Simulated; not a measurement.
# Geometry relaxation of SnBi3 (part 1 of 2)

The run: geometry relaxation of SnBi3 (4 atoms in the cell). Method and program: DFT r2SCAN+rVV10, scalar-relativistic, plane waves, PAW, no spin polarisation.

The structure derives from a Materials Project entry. It belongs to a series of runs on one base structure; here: dispersion relaxed: r2SCAN, rVV10. Figures and captions count atoms from 1; the log counts them from 0 in places.

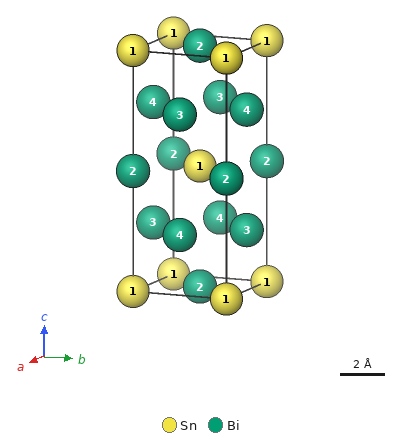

*The input geometry (spheres-only view of the cell 2 times as large as that of the calculation, set on its symmetry axes, seen slightly off an axis; atoms are numbered from 1 in the order of the input).*

**Input**
```yaml
crystal:
  lattice:
    - [-2.350581, 2.350581, 5.664045]
    - [2.350581, -2.350581, 5.664045]
    - [2.350581, 2.350581, -5.664045]
  atoms:
    - { symbol: Sn, position: [0.0, 0.0, 0.0] }
    - { symbol: Bi, position: [0.5, 0.5, 0.0] }
    - { symbol: Bi, position: [0.25, 0.75, 0.5] }
    - { symbol: Bi, position: [0.75, 0.25, 0.5] }
basis:
  ecutwfc: 500
kpoints:
  mp_grid: { grid: [12, 12, 12] }
hamiltonian:
  xc: r2scan
  dispersion: rvv10
scf:
  occupations: { method: gaussian, width: 0.1 }
output:
  forces: true
  stress: true
  eigenvalues: true
relax:
  adjacent_minimum: "off"
  f_tol: 0.01
  max_steps: 60
  cell: { stress_tol: 0.05 }
```

Hardware: 1 thread of Intel Xeon @ 2.50GHz (Skylake/Cascade Lake), 189 GiB of memory available, shared host.

Command:
```bash
dft run input.yaml --threads 1 --pin off --max-ram 2560MiB --backend cpu --events-out ev --progress --plain --runs-dir out
```

**The program's output**
```
Engine: dft, x86_64-unknown-linux-gnu
Pseudopotentials: kind: paw
Pseudopotential: Sn, paw, valence charge 14, recommended cutoff 500 eV (meta_gga), Sn.paw
Pseudopotential: Bi, paw, valence charge 15, recommended cutoff 500 eV (meta_gga), Bi.paw
Functional definition: r2SCAN+rVV10
  parameter k0 = 0.174
  parameter k1 = 0.065
  parameter a1 = 4.9479
  exchange = r2scan_x(k0 = k0, k1 = k1, a1 = a1)
  correlation = r2scan_c + rvv10(11.95, 0.0093)
Crystal: 4 atoms, lattice volume = 125.181 Å³
Basis set: ecut = 500 eV, 3133 PW (Γ), exchange–correlation on 216×216×216 points (64 copies of the dense FFT grid, shifted against one another)
Bands: 36, of which v1, the nominal top of the filled ones, is band 30 counted from 1 (29 counted from 0)
Symmetry: 16 space group operations
Space group: I4/mmm (ITA 139), of the structure as read, at distance tolerance 5.0e-5 Å
k-points: 163 of 1728
Non-local potential: Sn, projectors of the file, l = 0: 2, l = 1: 2, l = 2: 2, l = 3: 2
Non-local potential: Bi, projectors of the file, l = 0: 2, l = 1: 2, l = 2: 2, l = 3: 2
PAW form: soft (Blöchl's): semilocal exchange-correlation on the pseudo side does not see the compensation charge
rVV10 density: all electrons in the spheres
PAW frozen core: Sn, regenerated for the run's functional (the file was generated under x = pbe(κ = 0.804, μ = 0.2195149727645171), c = pbe(β = 0.06672455060314922))
PAW frozen core: Bi, regenerated for the run's functional (the file was generated under x = pbe(κ = 0.804, μ = 0.2195149727645171), c = pbe(β = 0.06672455060314922))
PAW one-centre angular grid: Sn, 590 points (default); XC on 249 of its mesh's 2787 points in the sphere
PAW one-centre angular grid: Bi, 590 points (default); XC on 160 Gauss nodes
Initial density: superposition of atomic densities (neutral atoms: chi_scale 0, normalization atom), corrected by the library's trained network
Initial wavefunctions: pseudopotential atomic-orbital guess
Functional: x = r2scan, c = r2scan + rvv10(b = 11.95, C = 0.0093); τ floored in thin density (d = 2e-4 eV/Å³)
SCF iter   1: F=—  HF=-43258.927913 eV  |F-HF|=—  |Δ(HF+E_count)|=         —  Δρ=3.77e-3  dr2=1.74e-2  dr2_τ=7.56e-4  ethr=1.77e-3  ⟨swp⟩=7.1  Hψ=24182  notcnv=0
preconditioner: auto → Kerker (q_TF=auto, 2.407 Å⁻¹)  [metal: Δε(μ)=0.006 eV  Ē_g=20.206 eV  σ=0.100 eV  W_gap=0.03  n_scr=32 (ndim 8)  ℏωp=25.5 eV  f_vac=0.000  D(μ)=2.29/eV (n_scr^D=10)]
SCF iter   2: F=—  HF=-43258.950590 eV  |F-HF|=—  |Δ(HF+E_count)|=   2.27e-2  Δρ=2.23e-3  dr2=7.20e-3  dr2_τ=1.93e-4  ethr=2.96e-5  ⟨swp⟩=2.0  Hψ=8832  notcnv=0  defer=4
SCF iter   3: F=—  HF=-43258.955040 eV  |F-HF|=—  |Δ(HF+E_count)|=   4.45e-3  Δρ=5.61e-4  dr2=6.33e-4  dr2_τ=8.41e-6  ethr=1.22e-5  ⟨swp⟩=2.0  Hψ=7221  notcnv=0  defer=4
SCF iter   4: F=—  HF=-43258.955409 eV  |F-HF|=—  |Δ(HF+E_count)|=   3.69e-4  Δρ=1.83e-4  dr2=3.57e-5  dr2_τ=8.93e-7  ethr=1.07e-6  ⟨swp⟩=2.0  Hψ=8027  notcnv=0  defer=7
SCF iter   5: F=—  HF=-43258.955495 eV  |F-HF|=—  |Δ(HF+E_count)|=   8.53e-5  Δρ=3.79e-5  dr2=2.62e-6  dr2_τ=3.73e-8  ethr=6.05e-8  ⟨swp⟩=2.0  Hψ=8061  notcnv=0  defer=7
SCF iter   6: F=—  HF=-43258.955496 eV  |F-HF|=—  |Δ(HF+E_count)|=   1.05e-6  Δρ=1.31e-5  dr2=3.94e-7  dr2_τ=3.94e-9  ethr=4.43e-9  ⟨swp⟩=2.2  Hψ=8511  notcnv=0  defer=7
SCF iter   7: F=-43258.955496 eV  HF=-43258.955496 eV  |F-HF|=2.01e-8  |Δ(HF+E_count)|=   1.58e-7  Δρ=4.26e-6  dr2=5.05e-8  dr2_τ=4.67e-10  ethr=1.69e-10  ⟨swp⟩=10.3  Hψ=29093  notcnv=0
SCF 1 converged in 7 iterations: F = -43258.955496 eV  dr2 = 5.05e-8
  greatest PAW one-centre occupation: 0.991 electrons in one spin orbital (limit 2), on the Sn atom at site 0 (counted from 0), in its partial waves of l = 2
relax step   1: F+E_penalty+E_count = -43258.95549576 eV  Δ(F+E_penalty+E_count) = +0.000e0 eV  max|allowed force component| = 4.337e-18 eV/Å  Δτ_max = 0.0000 Å  P = -1.707 GPa  Ω = 125.181 Å³  (7 SCF iters, dr2 threshold 1.00e-7 eV, accepted)
Crystal: 4 atoms, lattice volume = 119.419 Å³
Basis set: ecut = 500 eV, 3049 PW (Γ), exchange–correlation on 216×216×216 points (64 copies of the dense FFT grid, shifted against one another)
rVV10 density: all electrons in the spheres
Initial density: handed on by an earlier stage of this run
Initial wavefunctions: those handed on with the density
iter 1 solved again at ethr=2.93e-6 eV; its pass at ethr=3.10e-3 eV (dr2=1.73e-3 eV) is discarded
SCF iter   1: F=—  HF=-43258.857303 eV  |F-HF|=—  |Δ(HF+E_count)|=         —  Δρ=7.20e-4  dr2=1.63e-3  dr2_τ=4.64e-2  ethr=2.93e-6  ⟨swp⟩=3.0  Hψ=35234  notcnv=0
preconditioner: auto → Kerker (q_TF=auto, 2.426 Å⁻¹)  [metal: Δε(μ)=0.008 eV  Ē_g=20.366 eV  σ=0.100 eV  W_gap=0.05  n_scr=32 (ndim 8)  ℏωp=26.1 eV  f_vac=0.000  D(μ)=1.95/eV (n_scr^D=10)]
SCF iter   2: F=—  HF=-43258.973268 eV  |F-HF|=—  |Δ(HF+E_count)|=   1.16e-1  Δρ=5.37e-4  dr2=6.54e-4  dr2_τ=1.88e-5  ethr=2.77e-6  ⟨swp⟩=2.3  Hψ=11801  notcnv=0
SCF iter   3: F=—  HF=-43258.973713 eV  |F-HF|=—  |Δ(HF+E_count)|=   4.45e-4  Δρ=1.97e-4  dr2=1.26e-4  dr2_τ=3.85e-6  ethr=1.11e-6  ⟨swp⟩=2.0  Hψ=7433  notcnv=0
SCF iter   4: F=—  HF=-43258.973763 eV  |F-HF|=—  |Δ(HF+E_count)|=   5.06e-5  Δρ=7.87e-5  dr2=9.21e-6  dr2_τ=4.66e-7  ethr=2.13e-7  ⟨swp⟩=2.0  Hψ=7429  notcnv=0
SCF iter   5: F=—  HF=-43258.973774 eV  |F-HF|=—  |Δ(HF+E_count)|=   1.09e-5  Δρ=4.19e-5  dr2=2.59e-6  dr2_τ=2.51e-8  ethr=1.56e-8  ⟨swp⟩=2.0  Hψ=7435  notcnv=0
SCF iter   6: F=-43258.973777 eV  HF=-43258.973776 eV  |F-HF|=2.28e-7  |Δ(HF+E_count)|=   2.15e-6  Δρ=1.50e-5  dr2=3.35e-7  dr2_τ=4.90e-9  ethr=6.78e-10  ⟨swp⟩=4.9  Hψ=26616  notcnv=0
the search or the solves at the SCF's close seem to have found levels that the self-consistency loop had missed (the run counts 1). By its estimate they hold under 1e-12 electrons; where the run keeps them, the occupations were computed again with them
SCF 2 converged in 6 iterations: F = -43258.973777 eV  dr2 = 3.35e-7
relax step   2: F+E_penalty+E_count = -43258.97377665 eV  Δ(F+E_penalty+E_count) = -1.828e-2 eV  max|allowed force component| = 2.168e-18 eV/Å  Δτ_max = 0.0000 Å  P = +0.885 GPa  Ω = 119.419 Å³  energy of the carried Pulay correction = +8.435e-4 eV  (6 SCF iters, dr2 threshold 4.00e-7 eV, accepted)
Crystal: 4 atoms, lattice volume = 121.326 Å³
Basis set: ecut = 500 eV, 3065 PW (Γ), exchange–correlation on 216×216×216 points (64 copies of the dense FFT grid, shifted against one another)
rVV10 density: all electrons in the spheres
iter 1 solved again at ethr=3.31e-7 eV; its pass at ethr=3.10e-3 eV (dr2=1.96e-4 eV) is discarded
SCF iter   1: F=—  HF=-43258.961831 eV  |F-HF|=—  |Δ(HF+E_count)|=         —  Δρ=2.84e-4  dr2=2.09e-4  dr2_τ=5.64e-3  ethr=3.31e-7  ⟨swp⟩=2.9  Hψ=35675  notcnv=0
preconditioner: auto → Kerker (q_TF=auto, 2.419 Å⁻¹)  [metal: Δε(μ)=0.012 eV  Ē_g=20.271 eV  σ=0.100 eV  W_gap=0.07  n_scr=32 (ndim 8)  ℏωp=25.9 eV  f_vac=0.000  D(μ)=2.08/eV (n_scr^D=10)]
SCF iter   2: F=—  HF=-43258.978848 eV  |F-HF|=—  |Δ(HF+E_count)|=   1.70e-2  Δρ=1.91e-4  dr2=8.48e-5  dr2_τ=2.04e-6  ethr=3.31e-7  ⟨swp⟩=2.2  Hψ=10769  notcnv=0
SCF iter   3: F=—  HF=-43258.978893 eV  |F-HF|=—  |Δ(HF+E_count)|=   4.56e-5  Δρ=6.36e-5  dr2=1.21e-5  dr2_τ=6.87e-7  ethr=1.44e-7  ⟨swp⟩=2.0  Hψ=7433  notcnv=0
SCF iter   4: F=—  HF=-43258.978895 eV  |F-HF|=—  |Δ(HF+E_count)|=   1.65e-6  Δρ=2.71e-5  dr2=7.13e-7  dr2_τ=4.40e-8  ethr=2.05e-8  ⟨swp⟩=2.0  Hψ=7174  notcnv=0
SCF iter   5: F=-43258.978897 eV  HF=-43258.978897 eV  |F-HF|=1.44e-7  |Δ(HF+E_count)|=   1.53e-6  Δρ=1.11e-5  dr2=1.45e-7  dr2_τ=2.11e-9  ethr=6.78e-10  ⟨swp⟩=7.1  Hψ=26245  notcnv=0
the search or the solves at the SCF's close seem to have found levels that the self-consistency loop had missed (the run counts 1). By its estimate they hold under 1e-12 electrons; where the run keeps them, the occupations were computed again with them
SCF 3 converged in 5 iterations: F = -43258.978897 eV  dr2 = 1.45e-7
relax step   3: F+E_penalty+E_count = -43258.97889680 eV  Δ(F+E_penalty+E_count) = -5.120e-3 eV  max|allowed force component| = 4.337e-18 eV/Å  Δτ_max = 0.0000 Å  P = -0.068 GPa  Ω = 121.326 Å³  energy of the carried Pulay correction = +5.605e-4 eV  (5 SCF iters, dr2 threshold 4.00e-7 eV, accepted)
Crystal: 4 atoms, lattice volume = 121.189 Å³
rVV10 density: all electrons in the spheres
iter 1 solved again at ethr=3.37e-9 eV; its pass at ethr=3.10e-3 eV (dr2=1.99e-6 eV) is discarded
SCF iter   1: F=—  HF=-43258.978867 eV  |F-HF|=—  |Δ(HF+E_count)|=         —  Δρ=2.14e-5  dr2=1.02e-6  dr2_τ=2.64e-5  ethr=3.37e-9  ⟨swp⟩=3.9  Hψ=32854  notcnv=0
preconditioner: auto → Kerker (q_TF=auto, 2.420 Å⁻¹)  [metal: Δε(μ)=0.014 eV  Ē_g=20.279 eV  σ=0.100 eV  W_gap=0.08  n_scr=32 (ndim 8)  ℏωp=25.9 eV  f_vac=0.000  D(μ)=2.07/eV (n_scr^D=10)]
SCF iter   2: F=—  HF=-43258.978950 eV  |F-HF|=—  |Δ(HF+E_count)|=   8.32e-5  Δρ=1.23e-5  dr2=2.53e-7  dr2_τ=1.28e-8  ethr=1.74e-9  ⟨swp⟩=2.0  Hψ=10734  notcnv=0
SCF iter   3: F=—  HF=-43258.978951 eV  |F-HF|=—  |Δ(HF+E_count)|=   3.15e-7  Δρ=6.18e-6  dr2=7.14e-8  dr2_τ=1.64e-9  ethr=4.29e-10  ⟨swp⟩=2.0  Hψ=7431  notcnv=0
SCF iter   4: F=-43258.978951 eV  HF=-43258.978951 eV  |F-HF|=3.14e-9  |Δ(HF+E_count)|=   3.67e-8  Δρ=1.09e-6  dr2=1.58e-9  dr2_τ=1.15e-10  ethr=2.54e-11  ⟨swp⟩=3.8  Hψ=23696  notcnv=0
SCF 4 converged in 4 iterations: F = -43258.978951 eV  dr2 = 1.58e-9
relax step   4: F+E_penalty+E_count = -43258.97895065 eV  Δ(F+E_penalty+E_count) = -5.385e-5 eV  max|allowed force component| = 6.939e-18 eV/Å  Δτ_max = 0.0000 Å  P = -0.007 GPa  Ω = 121.189 Å³  energy of the carried Pulay correction = +5.809e-4 eV  (4 SCF iters, dr2 threshold 1.50e-8 eV, accepted)
rVV10 density: all electrons in the spheres
Initial wavefunctions: pseudopotential atomic-orbital guess (no wavefunctions were taken with the density)
iter 1 solved again at ethr=3.23e-8 eV; its pass at ethr=3.10e-3 eV (dr2=1.91e-5 eV) is discarded
SCF iter   1: F=—  HF=-43258.978263 eV  |F-HF|=—  |Δ(HF+E_count)|=         —  Δρ=9.84e-5  dr2=3.60e-7  dr2_τ=1.33e-6  ethr=3.23e-8  ⟨swp⟩=4.3  Hψ=43218  notcnv=0
preconditioner: auto → Kerker (q_TF=auto, 2.420 Å⁻¹)  [metal: Δε(μ)=0.015 eV  Ē_g=20.279 eV  σ=0.100 eV  W_gap=0.08  n_scr=32 (ndim 8)  ℏωp=25.9 eV  f_vac=0.000  D(μ)=2.07/eV (n_scr^D=10)]
SCF iter   2: F=—  HF=-43258.978403 eV  |F-HF|=—  |Δ(HF+E_count)|=   1.40e-4  Δρ=4.98e-5  dr2=8.78e-8  dr2_τ=1.36e-6  ethr=6.10e-10  ⟨swp⟩=2.0  Hψ=10510  notcnv=0
SCF iter   3: F=—  HF=-43258.978430 eV  |F-HF|=—  |Δ(HF+E_count)|=   2.65e-5  Δρ=2.76e-6  dr2=3.75e-9  dr2_τ=1.77e-9  ethr=1.49e-10  ⟨swp⟩=2.0  Hψ=10727  notcnv=0
SCF iter   4: F=—  HF=-43258.978430 eV  |F-HF|=—  |Δ(HF+E_count)|=   6.59e-8  Δρ=6.07e-7  dr2=6.04e-10  dr2_τ=5.92e-11  ethr=6.35e-12  ⟨swp⟩=2.0  Hψ=10727  notcnv=0
SCF iter   5: F=—  HF=-43258.978430 eV  |F-HF|=—  |Δ(HF+E_count)|=  6.40e-10  Δρ=2.28e-7  dr2=5.65e-11  dr2_τ=9.21e-12  ethr=1.02e-12  ⟨swp⟩=2.9  Hψ=10101  notcnv=0
SCF iter   6: F=-43258.978430 eV  HF=-43258.978430 eV  |F-HF|=1.46e-11  |Δ(HF+E_count)|=  2.18e-10  Δρ=5.87e-8  dr2=5.09e-12  dr2_τ=1.02e-13  ethr=1.00e-12  ⟨swp⟩=5.5  Hψ=21053  notcnv=0
SCF 5 converged in 6 iterations: F = -43258.978430 eV  dr2 = 5.09e-12
relax step   5: F+E_penalty+E_count = -43258.97842976 eV  Δ(F+E_penalty+E_count) = +5.209e-4 eV  max|allowed force component| = 5.204e-18 eV/Å  Δτ_max = 0.0000 Å  P = -0.012 GPa  Ω = 121.189 Å³  stress off target by 2.60e-2 GPa  SCF on the basis re-selected at this cell (its energy is not comparable with the rows above)  (6 SCF iters)
```

Run time: the r2SCAN+rVV10 cell relaxation behind this (4 atoms in its input) took 14 min of wall time on one thread of Intel Xeon at 2.5 GHz (Skylake/Cascade Lake). The machine was shared, and the program was a development build.
